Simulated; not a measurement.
# Magnetic order in a calculation of GdAl₂Ge₂

GdAl₂Ge₂ (space group C2/m, No. 12). Collinear spins, PBEsol+U. Red arrows stand for moments up, blue ones for moments down; the arrows' direction in space is only a way to draw them. Other atoms are drawn small. Thin lines mark a cell that repeats in the calculation.

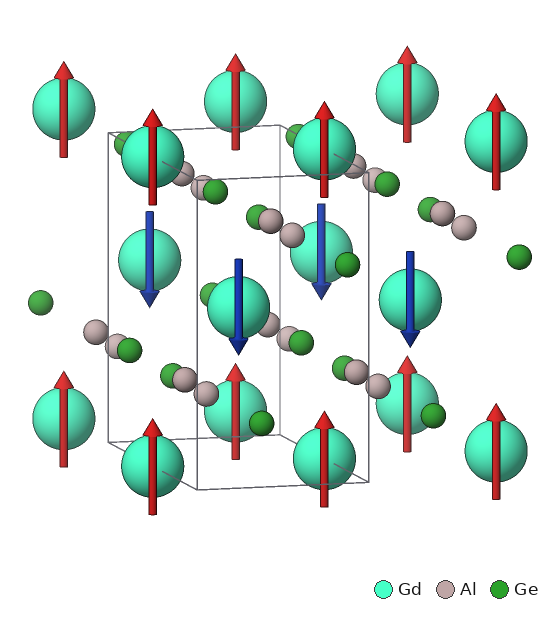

The Gd atoms carry 7.10 μB each, as the program attributes them to the atoms. Counted once each, as many moments point up as down, so the order is antiferromagnetic; the picture shows some atoms more than once. Seen from any one Gd atom, of the 4 Gd at 4.23 Å, 2 are parallel and 2 antiparallel; both Gd at 4.27 Å are antiparallel; both Gd at 6.74 Å are parallel. One run doesn't tell whether another order has a lower energy.

The run (SCF, PBEsol+U, spin-polarised, GdAl2Ge2, 10 atoms, k-mesh 12×6×6, cutoff 420 eV) took 83 s on 4 threads of Arm Neoverse V2, shared host.
